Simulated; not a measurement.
## ZrO2: 6 runs along one coordinate

System: ZrO2 (12 atoms in the cell).
Method: DFT PBEsol, scalar-relativistic, plane waves, PAW, PAW set soft_1, no spin polarisation.

The 6 runs differ only in the geometry, by a shift of atoms along one path in a fixed cell. The shift s is measured from run 4: O10 moves along the Cartesian direction (0.00, 0.00, −1.00), and O9, O11 and O12 with it in fixed proportion. The structure derives from a Materials Project entry.

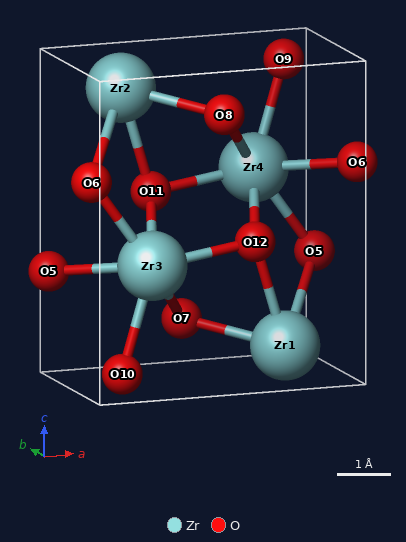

Figure 1. The structure of run 4 (ball-and-stick view of the cell of the calculation, seen slightly off an axis; atoms are numbered from 1 in the order of the input).

### Input of run 4
```yaml
crystal:
  lattice:
    - [5.4519875231, 0.0, 0.0]
    - [0.0, 3.2590621707, 0.0]
    - [0.0, 0.0, 6.3544390153]
  atoms:
    - { symbol: Zr, position: [0.7532561279, 0.25, 0.1110261119] }
    - { symbol: Zr, position: [0.2467438721, 0.75, 0.8889738881] }
    - { symbol: Zr, position: [0.2532561279, 0.25, 0.3889738881] }
    - { symbol: Zr, position: [0.7467438721, 0.75, 0.6110261119] }
    - { symbol: O, position: [0.9757016428, 0.75, 0.338857752] }
    - { symbol: O, position: [0.0242983572, 0.25, 0.661142248] }
    - { symbol: O, position: [0.4757016428, 0.75, 0.161142248] }
    - { symbol: O, position: [0.5242983572, 0.25, 0.838857752] }
    - { symbol: O, position: [0.8599453482, 0.75, 0.9386247476] }
    - { symbol: O, position: [0.1400546518, 0.25, 0.0613752524] }
    - { symbol: O, position: [0.3599453482, 0.75, 0.5613752524] }
    - { symbol: O, position: [0.6400546518, 0.25, 0.4386247476] }
basis:
  ecutwfc: 520.0
kpoints:
  mp_grid: { grid: [4, 8, 4] }
hamiltonian:
  xc: pbesol
  pseudopotentials: { kind: paw, paw: { folder: soft_1 } }
scf:
  occupations: { method: gaussian, width: 0.05 }
output:
  forces: true
  stress: true
  eigenvalues: true
```

Command:
```bash
dft run input.yaml --threads 4 --pin off --max-ram 8192MiB --backend cpu --events-out ev --progress --plain --runs-dir out
```

Run 5 differs from it as follows:
```diff
-    - { symbol: O, position: [0.8599453482, 0.75, 0.9386247476] }
-    - { symbol: O, position: [0.1400546518, 0.25, 0.0613752524] }
-    - { symbol: O, position: [0.3599453482, 0.75, 0.5613752524] }
-    - { symbol: O, position: [0.6400546518, 0.25, 0.4386247476] }
+    - { symbol: O, position: [0.8599453482, 0.75, 0.9518207901] }
+    - { symbol: O, position: [0.1400546518, 0.25, 0.0481792099] }
+    - { symbol: O, position: [0.3599453482, 0.75, 0.5481792099] }
+    - { symbol: O, position: [0.6400546518, 0.25, 0.4518207901] }
```

### Results, with one run withheld

| run | shift s of O10 (Å) | free energy per atom, from the lowest run given (meV) | pressure (GPa) | gap on the mesh (eV) | force along the path (eV/Å) |
| --- | --- | --- | --- | --- | --- |
| 1 | −0.2514 | 100.82 | 21.61 | 2.39 | 15.226 |
| 2 | −0.1675 | 23.78 | 18.23 | 2.67 | 7.028 |
| 3 | −0.0838 | 0.00 | 17.23 | 2.94 | −0.042 |
| 4 | 0.0000 | 22.17 | 18.33 | 3.14 | −6.169 |
| 5 | 0.0839 | ? | ? | ? | ? |
| 6 | 0.1676 | 181.89 | 25.87 | 3.28 | −16.307 |

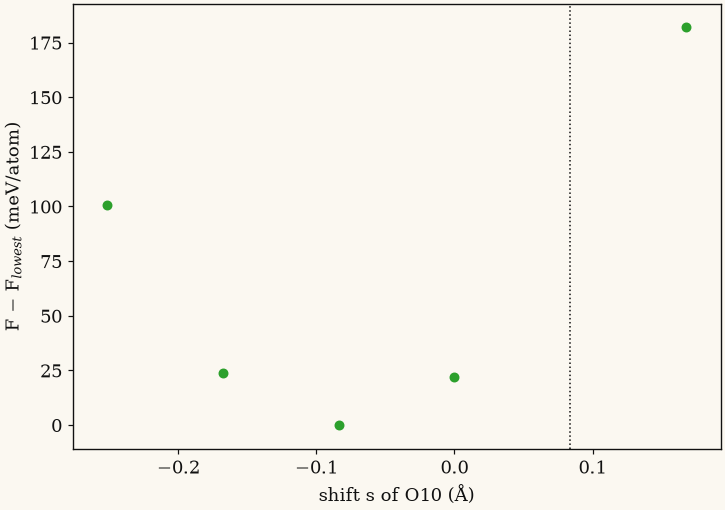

Figure 2. Free energy per atom of the runs given; the dotted line marks run 5.

Estimate the energy of run 5 from the others.

A cubic polynomial in the coordinate, fitted to the 5 runs given, misses them by at most 0.16 meV per atom. With x = s + 0.0670, it reads F = 0.80348 + 111.93 x + 3224.2 x² − 1752.9 x³ (meV per atom). At run 5 it gives 85.09 meV per atom, and the run itself gives 84.43. The slope of the fit gives a force −dF/ds of −11.583 eV/Å along the path (summed over the atoms that move), and the printed forces give −11.536 eV/Å. The fit has its minimum at s = −0.0841 Å. So low a polynomial doesn't follow these energies more closely. The gap on the mesh lies between 2.39 eV (run 1) and 3.33 eV (run 5); run 5 has 3.33 eV. These are gaps of this functional on this mesh, which can miss the band edges; they aren't the measured gap.

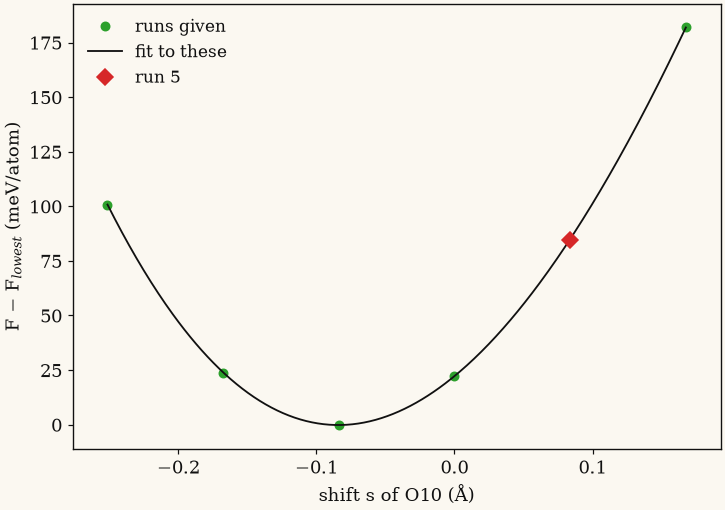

Figure 3. The fit and the withheld run.

### Output, shortened to warnings, some set-up lines, iterations and results (run 5)
```
Warning: [file] the record states the generating functional pbe (its physics header spells it `PBE`), which answers neither for hamiltonian.xc's functional nor for the pbesol family's — results may be inconsistent (PPs are generated against a specific XC)
Warning: [file] the record states the generating functional pbe (its physics header spells it `PBE`), which answers neither for hamiltonian.xc's functional nor for the pbesol family's — results may be inconsistent (PPs are generated against a specific XC)
Basis set: ecut = 520 eV, 3027 PW (Γ), exchange–correlation on 90×50×96 points (8 copies of the dense FFT grid, shifted against one another)
Symmetry: 8 space group operations
k-points: 45 of 128
Initial density: superposition of atomic densities (chi_scale 0.1, normalization cell, long waves kept (reshape's long-wave potential 0.00 eV rms))
[...]
SCF iter   1: F=—  HF=-21021.186428 eV  |F-HF|=—  |Δ(HF+E_count)|=         —  Δρ=6.12e-2  dr2=3.01e0  ethr=3.10e-3  ⟨swp⟩=6.0  Hψ=10243  notcnv=0
SCF iter   2: F=—  HF=-21021.059791 eV  |F-HF|=—  |Δ(HF+E_count)|=   1.27e-1  Δρ=3.26e-2  dr2=6.95e-1  ethr=3.10e-3  ⟨swp⟩=2.7  Hψ=4626  notcnv=0  defer=238
SCF iter   3: F=—  HF=-21021.099708 eV  |F-HF|=—  |Δ(HF+E_count)|=   3.99e-2  Δρ=1.43e-2  dr2=1.79e-1  ethr=7.24e-4  ⟨swp⟩=2.6  Hψ=4442  notcnv=0  defer=238
SCF iter   4: F=—  HF=-21021.086002 eV  |F-HF|=—  |Δ(HF+E_count)|=   1.37e-2  Δρ=2.59e-3  dr2=5.04e-3  ethr=1.87e-4  ⟨swp⟩=2.0  Hψ=4018  notcnv=0  defer=238
SCF iter   5: F=—  HF=-21021.088325 eV  |F-HF|=—  |Δ(HF+E_count)|=   2.32e-3  Δρ=1.50e-3  dr2=1.81e-3  ethr=5.25e-6  ⟨swp⟩=2.0  Hψ=4150  notcnv=0  defer=103
SCF iter   6: F=—  HF=-21021.088143 eV  |F-HF|=—  |Δ(HF+E_count)|=   1.82e-4  Δρ=2.56e-4  dr2=3.53e-5  ethr=1.88e-6  ⟨swp⟩=2.0  Hψ=3844  notcnv=0  defer=60
SCF iter   7: F=—  HF=-21021.088154 eV  |F-HF|=—  |Δ(HF+E_count)|=   1.09e-5  Δρ=3.16e-5  dr2=7.98e-7  ethr=3.68e-8  ⟨swp⟩=2.7  Hψ=5014  notcnv=0  defer=60
SCF iter   8: F=-21021.088155 eV  HF=-21021.088155 eV  |F-HF|=4.71e-9  |Δ(HF+E_count)|=   3.55e-7  Δρ=5.04e-6  dr2=1.86e-8  ethr=1.04e-10  ⟨swp⟩=9.6  Hψ=11002  notcnv=0
SCF 1 converged in 8 iterations: F = -21021.088155 eV  dr2 = 1.86e-8
SCF converged after 8 iterations
Free energy (F): -21021.088155 eV
Harris-Foulkes:  -21021.088155 eV  (|F-HF|=4.71e-9)
Internal energy: -21021.088155 eV  (E = F + TS)
E sigma→0 (E₀):  -21021.088155 eV
Fermi energy:    16.410946 eV
--- Per-component energies (eV) ---
  E_band       = -0.862468
  E_kinetic    = 2647.117191
  E_local      = -3615.634291  (includes V_loc(G=0)·N_el)
  E_nonlocal   = 719.812953
  E_hartree    = 1227.262447
  E_xc         = -1196.638160
  E_vxc        = -1477.287147  (∫ρ·V_xc dr)
  E_paw        = -12896.069008  (= ΣΔE_a)
  E_vpaw       = -729.400028  (= ΣTr[D̂ρ^β])
  E_aug_tail   = 0.001661  (compensation charges beyond the density's cutoff)
  E_ewald      = -7907.886135
  E_core_change = 0.945187  (= ΣΔE_core)
  E_smearing   = -0.000000  (= −TS)
  E_closure    = 0.000000  (closes the sum)
  Σ components = -21021.088155   (vs F -21021.088155, Δ=0.00e0)
--- Forces (eV/Å), atoms counted from 1 ---
  atom   1  Zr    -0.22563421     0.00000000     1.68950632
  atom   2  Zr     0.22563421     0.00000000    -1.68950632
  atom   3  Zr    -0.22563421     0.00000000    -1.68950632
  atom   4  Zr     0.22563421     0.00000000     1.68950632
  atom   5  O     -0.39714784     0.00000000    -0.46872246
  atom   6  O      0.39714784     0.00000000     0.46872246
  atom   7  O     -0.39714784     0.00000000     0.46872246
  atom   8  O      0.39714784     0.00000000    -0.46872246
  atom   9  O     -0.14369017     0.00000000    -2.88409045
  atom  10  O      0.14369017     0.00000000     2.88409045
  atom  11  O     -0.14369017    -0.00000000     2.88409045
  atom  12  O      0.14369017     0.00000000    -2.88409045
  max |Σ_I F_I| component: 4.44e-16 eV/Å
--- Stress (GPa, compression-positive) ---
       21.212762       0.000000       0.000000
        0.000000      25.740424       0.000000
        0.000000       0.000000      16.929780
  P = ⅓ Tr σ = 21.2943 GPa (212.943 kbar)
```

Warnings of the run: the PAW datasets were made with another functional.

Run times: 6 timed runs behind this (PBEsol single point; inputs of 12 atoms) took 12 to 14 s of wall time each (median 12 s), on 4 threads of Arm Neoverse N1. The hosts were shared, and the program was a development build.
